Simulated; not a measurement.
# CdH2O2: energy and stress against strain

Aim: for CdH2O2, strain the cell along the Voigt pattern (1, -1, 0, 0, 0, 0).

Method: DFT PBE+D3(BJ), scalar-relativistic, plane waves, PAW.

## (1) Starting point

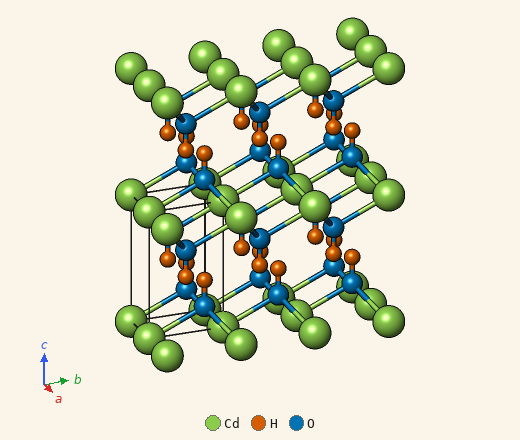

Start, viewed slightly off an axis; cadmium green, hydrogen orange, oxygen blue. 2×3×2 cells are drawn. Atoms on the faces are drawn again on the opposite ones.

Structure file:

```
Cd H O
1.0
     3.51553    0.00000    0.00000
    -1.75776    3.04453    0.00000
     0.00000    0.00000    4.64298
Cd H O
1 2 2
Direct
  0.00000 0.00000 0.00000
  0.66667 0.33333 0.55096
  0.33333 0.66667 0.44904
  0.66667 0.33333 0.75937
  0.33333 0.66667 0.24063
```

The structure comes from the Materials Project (structure only).

## (2) Probe: one point at the start

input.yaml reads:

```yaml
crystal:
  lattice:
    - [3.5155259648, 0.0, 0.0]
    - [-1.7577629824, 3.0445347931, 0.0]
    - [0.0, 0.0, 4.64297929]
  atoms:
    - { symbol: Cd, position: [0.0, 0.0, 0.0] }
    - { symbol: H, position: [0.66666667, 0.33333333, 0.55096072] }
    - { symbol: H, position: [0.33333333, 0.66666667, 0.44903928] }
    - { symbol: O, position: [0.66666667, 0.33333333, 0.759372] }
    - { symbol: O, position: [0.33333333, 0.66666667, 0.240628] }
basis:
  ecutwfc: 420
kpoints:
  mp_grid: { grid: [6, 6, 4] }
hamiltonian:
  xc: pbe
  dispersion: d3bj
scf:
  occupations: { method: gaussian, width: 0.1 }
output:
  forces: true
  stress: true
  eigenvalues: true
```

Output, cut to the lines that bear on the results:

```text
[...]
SCF converged after 6 iterations
Free energy (F): -9421.908662 eV
[...]
E sigma→0 (E₀):  -9421.908662 eV
Fermi energy:    7.005612 eV
[...]
--- Forces (eV/Å), atoms counted from 1 ---
  atom   1  Cd    -0.00000000    -0.00000000     0.00000000
  atom   2  H     -0.00000000    -0.00000000    -0.24869023
  atom   3  H      0.00000000     0.00000000     0.24869023
  atom   4  O      0.00000000     0.00000000     0.23284485
  atom   5  O     -0.00000000    -0.00000000    -0.23284485
[...]
--- Stress (GPa, compression-positive) ---
        1.278730       0.000000       0.000000
       -0.000000       1.278730       0.000000
        0.000000       0.000000       1.482394
  P = ⅓ Tr σ = 1.3466 GPa (13.466 kbar)
--- Band table (eV; the first three rows and the last of 24) ---
  k-point 0: bands = ["-93.5592", "-54.6947", "-54.6430", "-54.6430", "-12.4189", "-11.4182", "-1.4798", "-0.2858", "-0.2858", "0.4393", "0.4393", "1.1485", "1.8761", "5.0790", "5.0790", "5.7816", "5.7816", "7.8812", "12.4168", "16.2468", "19.0822"]
[...]
```

It took 1.4 s on 1 thread of an Arm CPU, shared host; peak memory 0.3 GiB.

No relaxation comes first: the listed cell is the starting point.

## (3) The reference: the undisturbed cell on the scan's mesh

input.yaml reads:

```yaml
crystal:
  lattice:
    - [3.5155259648, 0.0, 0.0]
    - [-1.7577629824, 3.0445347931, 0.0]
    - [0.0, 0.0, 4.64297929]
  atoms:
    - { symbol: Cd, position: [0.0, 0.0, 0.0] }
    - { symbol: H, position: [0.6666666667, 0.3333333333, 0.55096072] }
    - { symbol: H, position: [0.3333333333, 0.6666666667, 0.44903928] }
    - { symbol: O, position: [0.6666666667, 0.3333333333, 0.759372] }
    - { symbol: O, position: [0.3333333333, 0.6666666667, 0.240628] }
basis:
  ecutwfc: 420
kpoints:
  mp_grid: { grid: [9, 9, 6] }
hamiltonian:
  xc: pbe
  dispersion: d3bj
scf:
  occupations: { method: gaussian, width: 0.05 }
output:
  forces: true
  stress: true
  eigenvalues: true
```

Output, cut to the lines that bear on the results:

```text
Warning: RAYON_NUM_THREADS=1 ignored (pool sized by the plan → 1); use --threads N
[...]
Pseudopotentials: kind: paw
Pseudopotential: Cd, paw, valence charge 20, recommended cutoff 420 eV (normal), Cd.paw
Pseudopotential: H, paw, valence charge 1, recommended cutoff 420 eV (normal), H.paw
Pseudopotential: O, paw, valence charge 6, recommended cutoff 420 eV (normal), O.paw
Functional definition: PBE
[...]
Crystal: 5 atoms, lattice volume = 49.694 Å³
Basis set: ecut = 420 eV, 981 PW (Γ), exchange–correlation on 48×48×64 points (8 copies of the dense FFT grid, shifted against one another)
Bands: 22, of which v1, the nominal top of the filled ones, is band 17 counted from 1 (16 counted from 0)
Symmetry: 12 space group operations
Space group: P-3m1 (ITA 164), of the structure as read, at distance tolerance 3.7e-5 Å
k-points: 62 of 486
[...]
SCF converged after 6 iterations
Free energy (F): -9421.909083 eV
[...]
E sigma→0 (E₀):  -9421.909083 eV
Fermi energy:    6.999083 eV
[...]
--- Forces (eV/Å), atoms counted from 1 ---
  atom   1  Cd    -0.00000000     0.00000000     0.00000000
  atom   2  H     -0.00000000    -0.00000000    -0.24932961
  atom   3  H      0.00000000     0.00000000     0.24932961
  atom   4  O      0.00000000     0.00000000     0.23312643
  atom   5  O     -0.00000000    -0.00000000    -0.23312643
[...]
--- Stress (GPa, compression-positive) ---
        1.269852      -0.000000       0.000000
       -0.000000       1.269852       0.000000
        0.000000       0.000000       1.484222
  P = ⅓ Tr σ = 1.3413 GPa (13.413 kbar)
--- Band table (eV; the first three rows and the last of 62) ---
  k-point 0: bands = ["-93.5592", "-54.6947", "-54.6431", "-54.6431", "-12.4194", "-11.4187", "-1.4800", "-0.2859", "-0.2859", "0.4393", "0.4393", "1.1485", "1.8757", "5.0785", "5.0785", "5.7811", "5.7811", "7.8810", "12.4166", "16.2465", "19.0820"]
[...]
```

Wall time 2.8 s (1 thread of an Arm CPU, shared host); peak memory 0.33 GiB.

Reference values: F = -9421.9091 eV; pressure 1.34 GPa; largest force 0.249 eV/Å; gap on the mesh 1.77 eV.

## (4) Setting up energy and stress against strain

The cell is strained by ε times the Voigt pattern (1, -1, 0, 0, 0, 0) (xx, yy, zz, yz, xz, xy; engineering shear), with fractional coordinates fixed (clamped ions). The stress on the pattern is the sum of the stress components weighted by it, tension positive.

## (5) ε = -0.1500

input.yaml, as its differences from that of step 3:

```diff
@@ -2,4 +2,4 @@
   lattice:
-    - [3.5155259648, 0.0, 0.0]
-    - [-1.7577629824, 3.0445347931, 0.0]
+    - [2.98819707, 0.0, 0.0]
+    - [-1.494098535, 3.5012150121, 0.0]
     - [0.0, 0.0, 4.64297929]
```

Output, cut to the lines that bear on the results:

```text
Warning: RAYON_NUM_THREADS=1 ignored (pool sized by the plan → 1); use --threads N
[...]
[... 5 set-up lines as earlier in the session ...]
[...]
Crystal: 5 atoms, lattice volume = 48.576 Å³
Basis set: ecut = 420 eV, 945 PW (Γ), exchange–correlation on 40×54×64 points (8 copies of the dense FFT grid, shifted against one another)
Bands: 22, of which v1, the nominal top of the filled ones, is band 17 counted from 1 (16 counted from 0)
Symmetry: 4 space group operations
Space group: C2/m (ITA 12), of the structure as read, at distance tolerance 3.6e-5 Å
k-points: 140 of 486
[...]
SCF converged after 6 iterations
Free energy (F): -9421.354747 eV
[...]
E sigma→0 (E₀):  -9421.354747 eV
Fermi energy:    7.555796 eV
[...]
--- Forces (eV/Å), atoms counted from 1 ---
  atom   1  Cd     0.00000000     0.00000000     0.00000000
  atom   2  H      0.00000000    -0.24165098    -0.25078430
  atom   3  H      0.00000000     0.24165098     0.25078430
  atom   4  O      0.00000000     0.61583714    -0.11382798
  atom   5  O      0.00000000    -0.61583714     0.11382798
[...]
--- Stress (GPa, compression-positive) ---
       19.125216       0.000000       0.000000
        0.000000      -4.294350      -1.547038
        0.000000      -1.547042       4.251982
  P = ⅓ Tr σ = 6.3609 GPa (63.609 kbar)
--- Band table (eV; the first three rows and the last of 140) ---
  k-point 0: bands = ["-93.4698", "-54.6684", "-54.5716", "-54.4628", "-12.2318", "-11.1866", "-1.6178", "-0.3294", "0.1220", "0.4026", "0.6443", "1.3350", "2.0485", "5.0748", "5.4993", "5.8896", "6.5965", "8.1701", "11.9988", "16.4364", "19.0194"]
[...]
```

It took 5.8 s on 1 thread of an Arm CPU, shared host; peak memory 0.38 GiB.

## (6) ε = 0.1125

input.yaml, as its differences from that of step 5:

```diff
@@ -2,4 +2,4 @@
   lattice:
-    - [2.98819707, 0.0, 0.0]
-    - [-1.494098535, 3.5012150121, 0.0]
+    - [3.9110226358, 0.0, 0.0]
+    - [-1.9555113179, 2.7020246289, 0.0]
     - [0.0, 0.0, 4.64297929]
```

Output, cut to the lines that bear on the results:

```text
[...]
SCF converged after 6 iterations
Free energy (F): -9421.639557 eV
[...]
E sigma→0 (E₀):  -9421.639557 eV
Fermi energy:    7.321029 eV
[...]
--- Forces (eV/Å), atoms counted from 1 ---
  atom   1  Cd     0.00000000     0.00000000     0.00000000
  atom   2  H      0.00000000     0.25104912    -0.23989930
  atom   3  H      0.00000000    -0.25104912     0.23989930
  atom   4  O      0.00000000    -0.71930271    -0.08112661
  atom   5  O      0.00000000     0.71930271     0.08112661
[...]
--- Stress (GPa, compression-positive) ---
       -2.223878       0.000000       0.000000
        0.000000      12.184523       2.785214
        0.000000       2.785223       3.827693
  P = ⅓ Tr σ = 4.5961 GPa (45.961 kbar)
--- Band table (eV; the first three rows and the last of 140) ---
  k-point 0: bands = ["-93.4819", "-54.6650", "-54.5510", "-54.5323", "-12.3518", "-11.3045", "-1.6011", "-0.3468", "-0.1099", "0.5433", "0.5558", "1.3302", "1.9614", "5.1886", "5.3138", "5.7640", "6.0268", "8.1622", "12.3871", "16.4306", "17.9924"]
[...]
```

It took 6.1 s on 1 thread of an Arm CPU, shared host; peak memory 0.39 GiB.

## (7) At ε = -0.0750

input.yaml, as its differences from that of step 6:

```diff
@@ -2,4 +2,4 @@
   lattice:
-    - [3.9110226358, 0.0, 0.0]
-    - [-1.9555113179, 2.7020246289, 0.0]
+    - [3.2518615174, 0.0, 0.0]
+    - [-1.6259307587, 3.2728749026, 0.0]
     - [0.0, 0.0, 4.64297929]
```

Output, cut to the lines that bear on the results:

```text
[...]
SCF converged after 6 iterations
Free energy (F): -9421.779178 eV
[...]
E sigma→0 (E₀):  -9421.779178 eV
Fermi energy:    7.193924 eV
[...]
--- Forces (eV/Å), atoms counted from 1 ---
  atom   1  Cd     0.00000000     0.00000000     0.00000000
  atom   2  H      0.00000000    -0.13268967    -0.24927623
  atom   3  H      0.00000000     0.13268967     0.24927623
  atom   4  O      0.00000000     0.30439895     0.13537888
  atom   5  O      0.00000000    -0.30439895    -0.13537888
[...]
--- Stress (GPa, compression-positive) ---
        8.342531       0.000000       0.000000
        0.000000      -2.711947      -0.613146
        0.000000      -0.613149       2.246481
  P = ⅓ Tr σ = 2.6257 GPa (26.257 kbar)
--- Band table (eV; the first three rows and the last of 140) ---
  k-point 0: bands = ["-93.5313", "-54.6958", "-54.6244", "-54.5758", "-12.3773", "-11.3633", "-1.5225", "-0.3327", "-0.1437", "0.4378", "0.4967", "1.2025", "1.9158", "5.0215", "5.3201", "5.6123", "6.0670", "7.9638", "12.3199", "16.3013", "18.4892"]
[...]
```

Wall time 5.9 s (1 thread of an Arm CPU, shared host); peak memory 0.39 GiB.

## (8) At ε = 0.0375

input.yaml, as its differences from that of step 7:

```diff
@@ -2,4 +2,4 @@
   lattice:
-    - [3.2518615174, 0.0, 0.0]
-    - [-1.6259307587, 3.2728749026, 0.0]
+    - [3.6473581884, 0.0, 0.0]
+    - [-1.8236790942, 2.9303647384, 0.0]
     - [0.0, 0.0, 4.64297929]
```

Output, cut to the lines that bear on the results:

```text
Warning: RAYON_NUM_THREADS=1 ignored (pool sized by the plan → 1); use --threads N
[...]
[... 5 set-up lines as earlier in the session ...]
[...]
Crystal: 5 atoms, lattice volume = 49.625 Å³
Basis set: ecut = 420 eV, 957 PW (Γ), exchange–correlation on 50×48×64 points (8 copies of the dense FFT grid, shifted against one another)
Bands: 22, of which v1, the nominal top of the filled ones, is band 17 counted from 1 (16 counted from 0)
[... 1 set-up line as earlier in the session ...]
Space group: C2/m (ITA 12), of the structure as read, at distance tolerance 3.7e-5 Å
k-points: 140 of 486
[...]
SCF converged after 6 iterations
Free energy (F): -9421.878685 eV
[...]
E sigma→0 (E₀):  -9421.878685 eV
Fermi energy:    7.052220 eV
[...]
--- Forces (eV/Å), atoms counted from 1 ---
  atom   1  Cd    -0.00000000     0.00000000     0.00000000
  atom   2  H     -0.00000000     0.07672205    -0.24885220
  atom   3  H      0.00000000    -0.07672205     0.24885220
  atom   4  O      0.00000000    -0.18289234     0.20351531
  atom   5  O     -0.00000000     0.18289234    -0.20351531
[...]
--- Stress (GPa, compression-positive) ---
       -0.851669       0.000000      -0.000000
        0.000000       4.196557       0.480704
       -0.000000       0.480704       1.708597
  P = ⅓ Tr σ = 1.6845 GPa (16.845 kbar)
--- Band table (eV; the first three rows and the last of 140) ---
  k-point 0: bands = ["-93.5510", "-54.6972", "-54.6303", "-54.6285", "-12.4107", "-11.4056", "-1.4931", "-0.3221", "-0.2298", "0.4492", "0.4494", "1.1659", "1.8853", "5.0592", "5.1395", "5.7201", "5.8685", "7.9080", "12.4046", "16.2648", "18.5800"]
[...]
```

Wall time 6.4 s (1 thread of an Arm CPU, shared host); peak memory 0.39 GiB.

(Part 1 of 2 ends here.)
